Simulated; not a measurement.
# Angle-resolved view of the (100) face of fcc Ca (6-atom slab), part 2 of 2

How far below the vacuum do the levels of the (100) face of fcc Ca (6-atom slab) lie, and where along the normal do they sit?

DFT, PBEsol, plane-wave PAW, default files, scalar-relativistic.

So far: Starting point; Relaxing the atoms.

## Step 3: Bands by layer

This is the main run. States are solved along the surface zone's path and weighed by where they lie along the normal, since photoemission sees the top layers.

Contents of input.yaml:

```yaml
crystal:
  lattice:
    - [3.951595536, 0.0, 0.0]
    - [-3.951595536, 3.951595536, 0.0]
    - [0.0, 0.0, 29.971]
  atoms:
    - { symbol: Ca, position: [1.0, 1.0, 0.720950509] }
    - { symbol: Ca, position: [1.0, 0.5, 0.6344664678] }
    - { symbol: Ca, position: [1.0, 1.0, 0.546615061] }
    - { symbol: Ca, position: [1.0, 0.5, 0.453384939] }
    - { symbol: Ca, position: [1.0, 1.0, 0.3655335322] }
    - { symbol: Ca, position: [1.0, 0.5, 0.279049491] }
kpoints:
  mp_grid: { grid: [14, 14, 1] }
scf:
  occupations: { method: fermi_dirac, width: 0.05 }
  n_extra_bands: 15
hamiltonian:
  xc: pbesol
  pseudopotentials: { kind: paw }
output:
  forces: true
  write_potential: true
  volumetric_format: []
  efg: { contact_densities: true }
  dos:
    projected: true
    de: 0.05
    e_range: [-30, 12]
    method: { smearing: { sigma: 0.15, scheme: gaussian } }
  eigenstates:
    kpoints:
      - [0.5, 0.0, 0.0]
      - [0.45833333, 0.0, 0.0]
      - [0.41666667, 0.0, 0.0]
      - [0.375, 0.0, 0.0]
      - [0.33333333, 0.0, 0.0]
      - [0.29166667, 0.0, 0.0]
      # [... 29 more points ...]
      - [0.05555556, 0.05555556, 0.0]
      - [0.02777778, 0.02777778, 0.0]
    e_range: [-8.0, 4.0]
    unfold:
      supercell_matrix: [[1, 0, 0], [0, 1, 0], [0, 0, 1]]
      layers:
        axis: 3
        edges: [0.145587, 0.322292, 0.456757, 0.543243, 0.677708, 0.854413]
```

Run with:

```
> dft run input.yaml --threads 4 --pin off --max-ram 10240MiB --backend cpu --events-out ev --progress --plain --runs-dir out
```

Numbers of over 12 decimals in the logs are rounded to 6 here.

The program printed:

```text
[...]
Crystal: 6 atoms, lattice volume = 468.000 Å³
Basis set: ecut = 420 eV, 9173 PW (Γ), exchange–correlation on 54×80×432 points (8 copies of the dense FFT grid, shifted against one another)
Bands: 45, of which v1, the nominal top of the filled ones, is band 30 counted from 1 (29 counted from 0)
Symmetry: 16 space group operations
[...]
k-points: 36 of 196
[...]
SCF iter   1: F=—  HF=-10761.456994 eV  |F-HF|=—  |Δ(HF+E_count)|=         —  Δρ=2.31e-3  dr2=8.00e-1  ethr=1.77e-3  ⟨swp⟩=13.8  Hψ=10138  notcnv=0  defer=18
[...]
SCF iter   8: F=-10761.431016 eV  HF=-10761.431016 eV  |F-HF|=6.69e-8  |Δ(HF+E_count)|=   3.56e-8  Δρ=2.72e-6  dr2=7.97e-8  ethr=1.67e-10  ⟨swp⟩=21.2  Hψ=11728  notcnv=0
SCF 1 converged in 8 iterations: F = -10761.431016 eV  dr2 = 7.97e-8
[...]
NSCF: frozen V_eff on 37 k-points
[...]
SCF converged after 8 iterations
Free energy (F): -10761.431016 eV
[...]
Internal energy: -10761.362025 eV  (E = F + TS)
E sigma→0 (E₀):  -10761.396520 eV
Entropy (-TS):   -0.068991 eV (-11.499 meV/atom)
Fermi energy:    1.446990 eV
[...]
--- Forces (eV/Å), atoms counted from 1 ---
  atom   1  Ca     0.00000000     0.00000000    -0.01094490
  atom   2  Ca     0.00000000     0.00000000     0.01886184
  atom   3  Ca    -0.00000000     0.00000000    -0.14170994
  atom   4  Ca    -0.00000000     0.00000000     0.14170994
  atom   5  Ca     0.00000000     0.00000000    -0.01886184
  atom   6  Ca     0.00000000     0.00000000     0.01094490
  max |Σ_I F_I| component: 1.04e-17 eV/Å
--- PAW observables at the nuclei: V_zz in 10²¹ V/m², potentials from the cell's mean, atoms counted from 1 ---
  atom   1  Ca V_zz =    +1.680669   η = 0.0000   by run symmetry: allowed
            electrostatic potential = -2205.290001 V   contact ρ = 41146.983017 e/Å³
  atom   2  Ca V_zz =    +0.214614   η = 0.0000   by run symmetry: allowed
            electrostatic potential = -2206.028610 V   contact ρ = 41145.626678 e/Å³
  atom   3  Ca V_zz =    -0.004256   η = 0.0000   by run symmetry: allowed
            electrostatic potential = -2205.855555 V   contact ρ = 41145.655740 e/Å³
  atom   4  Ca V_zz =    -0.004256   η = 0.0000   by run symmetry: allowed
            electrostatic potential = -2205.855555 V   contact ρ = 41145.655740 e/Å³
  atom   5  Ca V_zz =    +0.214614   η = 0.0000   by run symmetry: allowed
            electrostatic potential = -2206.028610 V   contact ρ = 41145.626678 e/Å³
  atom   6  Ca V_zz =    +1.680669   η = 0.0000   by run symmetry: allowed
            electrostatic potential = -2205.290001 V   contact ρ = 41146.983017 e/Å³
--- Band table (eV; the first three rows and the last of 36) ---
  k-point 0: bands = [... 26 lower, -1.5399, -0.7922, 0.0569, 0.7418, 1.9614, 1.9797, 2.0021, 2.0679, ... 11 higher]
  k-point 1: bands = [... 26 lower, -1.4873, -0.7420, 0.1038, 0.7872, 1.9591, 2.0024, 2.0286, 2.0659, ... 11 higher]
  k-point 2: bands = [... 26 lower, -1.3319, -0.5945, 0.2405, 0.9194, 1.9226, 2.0185, 2.0814, 2.1113, ... 11 higher]
  k-point 35: bands = [... 26 lower, 1.2660, 1.2660, 1.5857, 1.5857, 1.9558, 1.9558, 1.9566, 1.9566, ... 11 higher]
```

Wall time 16 s (4 threads of Intel Xeon Platinum 8488C (Sapphire Rapids), shared host); peak memory 1.2 GiB; 60 s of CPU time.

Numbers from this step:

- free energy: -10761.4310 eV
- energy at zero smearing: -10761.3965 eV
- smearing term TS: 0.06899 eV
- Fermi energy: 1.447 eV
- zero of energy: Fermi level
- share of occupied states in no projected shell: 0.0628 of the occupied states in the window
- DOS at the Fermi level: 8.049 states/eV/cell
- work function, upper face: 2.789 eV
- work function, lower face: 2.789 eV

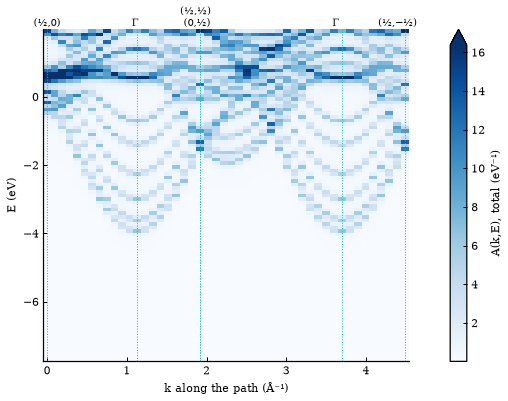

A(k,E), total over k along the path and E. Zero: Fermi level.

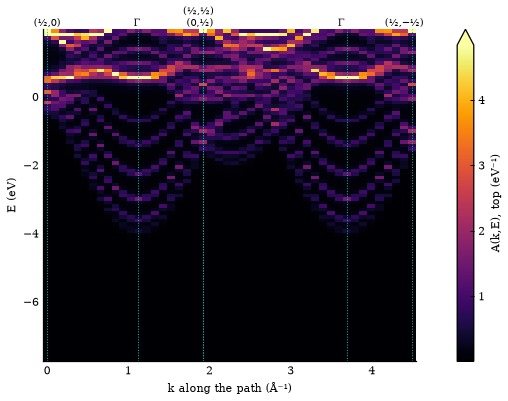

A(k,E), top over k along the path and E. Zero: Fermi level.

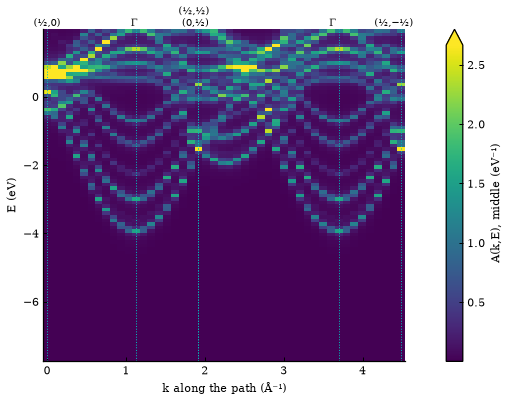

A(k,E), middle over k along the path and E. Zero: Fermi level.

Peaks of A(k,E) at the labelled points: for each region the eleven nearest the zero at most, each over 6 % of that point's highest, and the highest may be left out; weight and spread sum the levels within three half widths or 0.3 eV, so near peaks share levels. Peaks of the spectral function, the first 40 of 109 rows:

```
point  weight on  E (eV)  A (1/eV)  weight near the peak  rms spread of levels (eV)
(½,0)      total   -0.42     13.43                     4                      0.117
(½,0)      total   -0.18     13.86                     4                      0.117
(½,0)      total    0.14     13.94                     2                          0
(½,0)      total    0.52     29.36                    10                      0.111
(½,0)      total    0.62     26.19                    10                      0.111
(½,0)      total     0.8     15.58                    10                      0.111
(½,0)      total    1.88     25.58                     4                          0
(½,0)        top   -0.42     1.142                 0.554                      0.106
(½,0)        top   -0.18     2.688                 0.554                      0.106
(½,0)        top    0.14     3.157                 0.465                          0
(½,0)        top     0.5     6.477                 1.078                      0.029
(½,0)        top    1.88     12.38                 1.943                          0
(½,0)     middle   -0.42     2.849                  0.49                       0.07
(½,0)     middle   -0.18     0.527                  0.49                       0.07
(½,0)     middle    0.14     2.613                  0.39                          0
(½,0)     middle    0.62     5.998                 1.933                      0.095
(½,0)     middle     0.8     6.495                 1.933                      0.095
    Γ      total   -3.92     6.414                     1                          0
    Γ      total    -3.6     6.575                     1                          0
    Γ      total   -2.98     6.356                     1                          0
    Γ      total   -2.24     6.454                     1                          0
    Γ      total    -1.4     6.225                     1                          0
    Γ      total    -0.7     6.413                     1                          0
    Γ      total    0.54     19.07                     4                       0.04
    Γ      total    0.96     6.998                     1                          0
    Γ      total    1.38     12.41                     2                      0.008
    Γ        top   -3.92     0.473                  0.07                          0
    Γ        top    -3.6     1.208                 0.186                          0
    Γ        top   -2.98     1.571                 0.248                          0
    Γ        top   -2.24     1.552                 0.241                          0
    Γ        top    -1.4     1.242                   0.2                          0
    Γ        top    -0.7      0.76                 0.116                          0
    Γ        top    0.54      6.18                 1.234                      0.036
    Γ        top    0.96     1.689                 0.241                          0
    Γ        top    1.38     1.723                 0.267                      0.008
    Γ     middle   -3.92      1.55                 0.248                          0
    Γ     middle   -2.98     1.601                 0.255                          0
    Γ     middle   -2.24     0.424                 0.064                          0
    Γ     middle    -1.4     1.008                 0.162                          0
    Γ     middle    -0.7     1.128                 0.177                          0
```

The DOS has structure finer than the step of the table below, so its rows give means over 2.5 eV, whole bins alone (the curve runs from -25.5 to 1.82 eV). Peaks (eV: height): total -23.48: 41.0, -22.88: 63.5, 0.72: 17.0; Ca 3d* 0.72: 16.6; Ca 4s -0.78: 3.88; Ca 4p -1.88: 0.0250; Ca 3p -23.48: 41.0, -22.88: 63.4.

* holds the states left over by the projection beside any projected weight of its own. The DOS by E, zero at the Fermi level; means over each step; values in states/eV/cell:

```csv
E (eV),total,Ca 3d*,Ca 4s,Ca 4p,Ca 3p
-22.5,14.3,0,0.0245,0,14.3
-20.0,0,0,0,0,0
-17.5,0,0,0,0,0
-15.0,0,0,0,0,0
-12.5,0,0,0,0,0
-10.0,0,0,0,0,0
-7.5,0,0,0,0,0
-5.0,0.0432,1.4e-4,0.0430,1.2e-4,0
-2.5,2.12,0.108,1.99,0.0170,0
0.0,8.53,6.71,1.81,0.00659,0
```

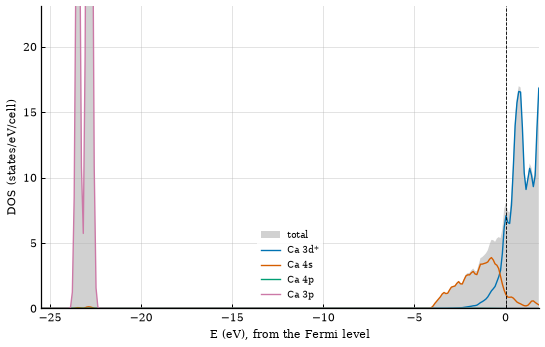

DOS against E. The peaks of deep states run off the scale.

Simulated valence spectra by photon energy, shown to 13 eV, since a deeper line would dwarf them at some energies; the 100 % can be that line's tail at the edge; this run's widths, added to any smearing of the DOS itself: Gaussian 0.2 eV, Lorentzian 0.2 eV plus 0.03 an eV of depth. Intensity against binding energy, zero at the Fermi level; values in % of the maximum within 13 eV:

```csv
binding energy (eV),21.2 eV,100 eV,1486.7 eV,5950 eV,8047.8 eV
0,74.4,74.1,42.1,30.5,30.0
2,7.08,11.2,68.2,71.8,71.9
4,0.548,1.37,11.3,10.4,10.2
6,0.133,0.704,4.24,2.02,1.73
8,0.0680,0.771,4.88,2.00,1.63
10,0.0415,0.963,6.28,2.44,1.94
12,-,1.30,8.64,3.28,2.59
```

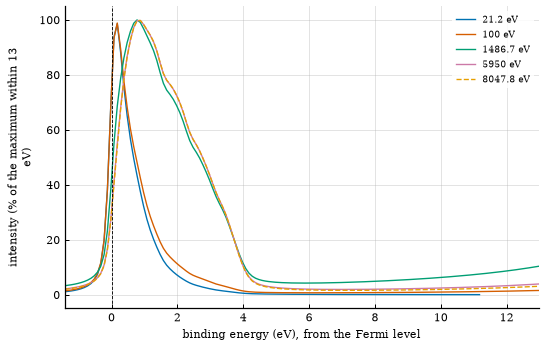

Intensity against binding energy.

Maxima picked by a test of local sharpness, so broad peaks and shoulders can be missing; peaks within 0.45 eV of a curve's cut are left out. Valence peaks, by row:

| photon energy (eV) | binding energy (eV) | height (% of the maximum within 13 eV) | main shell | its share (%) |
| --- | --- | --- | --- | --- |
| 21.2 | 0.15 | 100 | Ca 3d* | 98.89 |
| 100 | 23.4 | 567.8 | Ca 3p | 99.99 |
| 100 | 0.15 | 100 | Ca 3d* | 95.94 |
| 1487 | 22.95 | 3770 | Ca 3p | 99.98 |
| 1487 | 0.8 | 100 | Ca 4s | 90.24 |
| 5950 | 22.95 | 1423 | Ca 3p | 99.93 |
| 5950 | 0.85 | 100 | Ca 4s | 98.61 |
| 8048 | 22.9 | 1113 | Ca 3p | 99.91 |
| 8048 | 0.85 | 100 | Ca 4s | 99.03 |

The planar mean, electrostatic potential oscillates, so the rows of the table below give means over windows of 2.64 Å about each position, cut where the curve ends. Its maxima inside the range that stand out by 2 % of the span (Å: eV): 9.7: 0.343, 12.2: 0.378, 15.0: 0.838, 17.8: 0.378, 20.3: 0.343. Its minima: 8.3: -7.78, 11.0: -7.37, 13.6: -7.49, 16.4: -7.49, 19.0: -7.37, 21.6: -7.78.

From the Fermi level. Planar mean, electrostatic potential against z; means over each step:

```csv
z (Å),"planar mean, electrostatic potential (eV)"
1.32,2.79
3.96,2.77
6.60,0.993
9.24,-3.24
11.88,-3.00
14.52,-2.60
17.16,-3.04
19.80,-3.08
22.44,-2.26
25.08,2.70
27.72,2.79
```

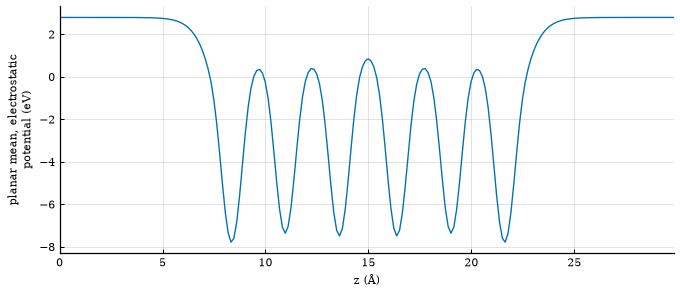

Planar mean, electrostatic potential, plotted against z.

Recipe: projected DOS times atomic cross section and asymmetry factor (unpolarised light, 45° from the beam), occupied states only, Fermi edge at 20 K, a Lorentzian width of 0.2 eV growing by 0.03 eV per eV of binding energy, and a resolution of 0.2 eV. Each atom is damped by exp[−depth/(λ cos θ)], θ = 60° from the normal, λ from the universal curve. Curves are cut 10 eV under the photon energy, above any shell that the free atom's threshold puts out of reach, or at the lower edge of the window: 11.2 eV at 21.2 eV, 25.5 eV at 100 eV, 25.5 eV at 1486.7 eV, 25.5 eV at 5950 eV and 25.5 eV at 8047.8 eV. A star in tables and legends marks shells that hold the states left over by the projection (6.3 % of the filled ones), a stand-in for orbitals that the files don't project on. Matrix elements of the solid and inelastic losses aren't modelled, nor non-dipole terms, which matter above 3 keV.

Share of each shell in the spectrum's area (%), by photon energy:

```
 shell  21.2 eV  100 eV  1486.7 eV  5950 eV  8047.8 eV
 Ca 4s      5.7     1.7        3.2      9.0       11.2
 Ca 3p      0.0    90.5       96.5     91.0       88.7
Ca 3d*     94.3     7.9        0.3      0.1        0.0
```

Cross sections used, in Mb an electron:

```
 shell  21.2 eV  100 eV  1486.7 eV  5950 eV  8047.8 eV
 Ca 4s    0.084   0.018     1.7e-4   6.9e-6     3.2e-6
 Ca 3p        -    0.22     0.0011   1.5e-5     5.2e-6
Ca 3d*      3.3    0.23     3.2e-5   9.2e-8     2.4e-8
```

Regions along c: top from 20.3 to 25.6 Å, middle from 13.7 to 16.3 Å. The middle region lies between layers and holds no atom.

States with weight above 0.08 nearest the zero at (½,0) of the zone, within the window kept, -3.9 to 2.0 eV (levels that the program groups as degenerate share a row):

```csv
E (eV),"weight, total","weight, top","weight, middle"
-0.42,2.00,0.16,0.44
-0.18,2.00,0.40,0.05
0.14,2.00,0.47,0.39
0.51,2.00,0.51,0.01
0.51,2.00,0.52,0.01
0.61,2.00,0.01,0.76
0.66,2.00,0.04,0.19
0.81,2.00,0.02,0.97
1.88,2.00,0.97,0.00
1.88,2.00,0.97,0.00
```

States with weight above 0.08 nearest the zero at Γ of the zone, within the window kept, -3.9 to 2.0 eV (levels that the program groups as degenerate share a row):

```
E (eV)  weight, total  weight, top  weight, middle
 -1.39           1.00         0.20            0.16
 -0.70           1.00         0.12            0.18
  0.51           1.00         0.15            0.14
  0.53           1.00         0.41            0.02
  0.56           1.00         0.40            0.02
  0.62           1.00         0.27            0.02
  0.96           1.00         0.24            0.23
  1.38           1.00         0.18            0.13
  1.40           1.00         0.09            0.25
  1.95           1.00         0.18            0.18
```

States with weight above 0.08 nearest the zero at (0,½) of the zone, within the window kept, -3.9 to 2.0 eV (levels that the program groups as degenerate share a row):

```
E (eV)  weight, total  weight, top  weight, middle
 -1.51           2.00         0.14            0.47
 -1.31           2.00         0.30            0.12
 -0.97           2.00         0.46            0.38
 -0.03           2.00         0.44            0.23
  0.37           2.00         0.46            0.38
  0.81           2.00         0.53            0.24
  1.33           2.00         0.39            0.30
  1.92           2.00         0.73            0.06
```

States with weight above 0.08 nearest the zero at (½,½) of the zone, within the window kept, -3.9 to 2.0 eV (levels that the program groups as degenerate share a row):

| E (eV) | weight, total | weight, top | weight, middle |
| --- | --- | --- | --- |
| -1.51 | 2.00 | 0.14 | 0.47 |
| -1.31 | 2.00 | 0.30 | 0.12 |
| -0.97 | 2.00 | 0.46 | 0.38 |
| -0.03 | 2.00 | 0.44 | 0.23 |
| 0.37 | 2.00 | 0.46 | 0.38 |
| 0.81 | 2.00 | 0.53 | 0.24 |
| 1.33 | 2.00 | 0.39 | 0.30 |
| 1.92 | 2.00 | 0.73 | 0.06 |

The largest force component on a free atom is 0.019 eV/Å, so the atoms are at rest for these settings too. At the Fermi level the DOS is 8.05 states/eV a cell.

## Step 4: Outcome

```
work function : 2.79 eV
```

What this shows: The Fermi level of the (100) face of fcc Ca (6-atom slab) lies 2.79 eV below the vacuum. These regions are too coarse for a count of the upper face's surface states. At 21.2 eV the valence spectrum has its highest listed peak within 10.8 eV at 0.1 eV (Ca 3d*). At 1486.7 eV the valence spectrum has its highest listed peak within 13 eV at 0.8 eV (Ca 4s), and the deeper Ca 3p line at 22.9 eV is higher still (without the spin–orbit splitting that a measurement shows). The shell named is the one with most of the intensity, cross sections included, not always the one with most states there. In the main run, from 1486.7 eV towards hard X-rays the Ca 4s share grows by 8 points, as its cross section falls more slowly with photon energy than those of the shells it gains on. Small or evenly spaced maxima in the DOS and spectra can be ripples of the k-mesh or the slab's few quantum-well levels. The slab's own atoms span 13.2 Å, so bulk bands appear as a few quantum-well levels, and states of the two faces can mix.

[Logs are printed without paths, hosts, clocks, repeated set-up lines and the standing remarks that a program may print on its own settings, such as how far it seeks lower states.]

[Hosts, paths, dates, database ids (printed as entryN), source tags and the programs' standing remarks are cut or masked in the printed files.]

[Maps of the electrostatic potential energy from the program leave out the sawtooth potential of an applied field or a dipole correction, so their vacuum need not be flat; work functions include it.]
